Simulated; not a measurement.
# Relaxation around a K vacancy in KBr

A K vacancy in KBr, a crystal with space group Fm3̄m: charge state +1, in a supercell of 53 atoms. The atoms were relaxed with PBEsol.

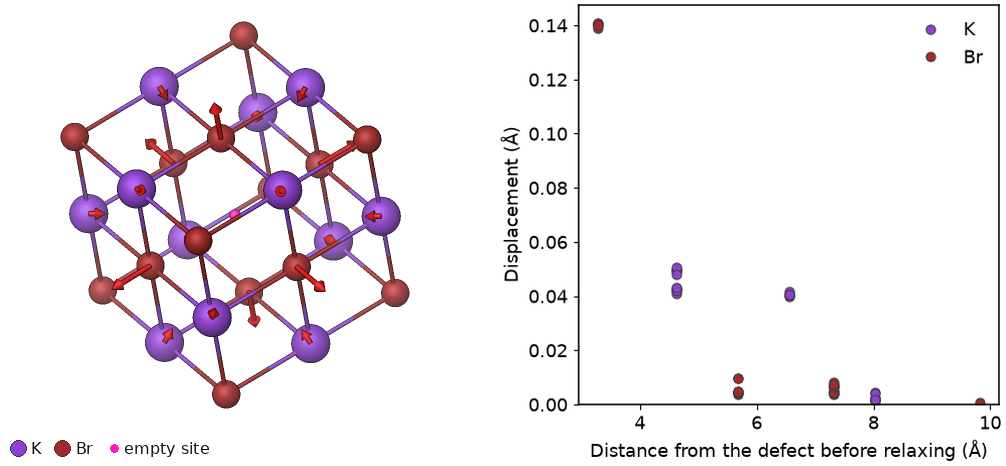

Left: the surroundings of the defect before relaxing, with arrows 11 times as long as the displacements. Right: how far each atom moves.

The nearest neighbours of the empty site are six Br. Their distance from it grows from 3.27 to 3.42 Å on average. The largest displacement is 0.14 Å; beyond 6.9 Å, half the shortest distance between a defect and its periodic image, no atom moves by more than 0.01 Å.

Measured cost: 74 s on 8 threads of Arm Neoverse V2, shared host (relaxation of atoms, PBEsol, K26Br27, 53 atoms, charge +1, k-mesh 1×1×1, cutoff 420 eV).
